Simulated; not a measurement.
# How long are the bonds of GaSb₀.₅₉₄P₀.₄₀₆?

A zinc-blende alloy, GaSb₀.₅₉₄P₀.₄₀₆, in a cell of 64 atoms, relaxed to a mean lattice constant of 5.923 Å. Calculated with the PBE functional (a plane-wave cutoff of 350 eV and 2 × 2 × 2 k-points). The mixed sites were filled with the most evenly mixed of several hundred random fillings, and cell and atoms were relaxed.

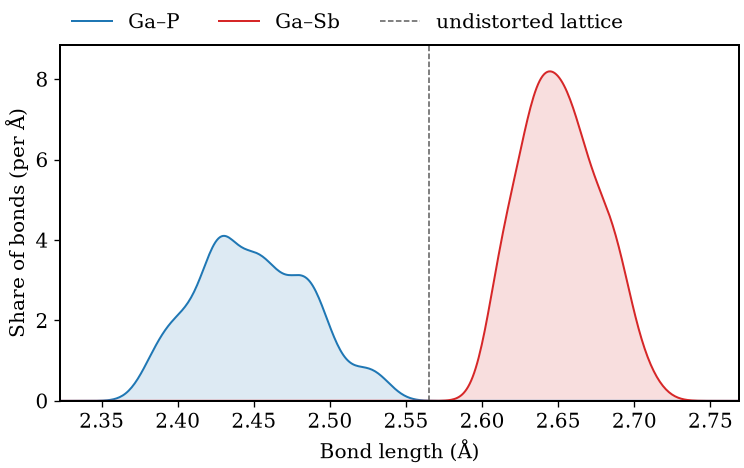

Ga–P bonds average 2.450 Å and Ga–Sb bonds 2.651 Å. On the undistorted lattice of this size all of them would measure 2.565 Å (dashed). Diffraction measures that mean lattice, while each kind of bond stays nearer to its own length. The curves are smoothed by 0.011 Å.

Cost of the run (cell relaxation, PBE, Ga32Sb19P13, 64 atoms, k-mesh 2×2×2, cutoff 350 eV): 4 s of wall time on 1 × NVIDIA GB200 with 32 threads of Arm Neoverse V2, shared host.
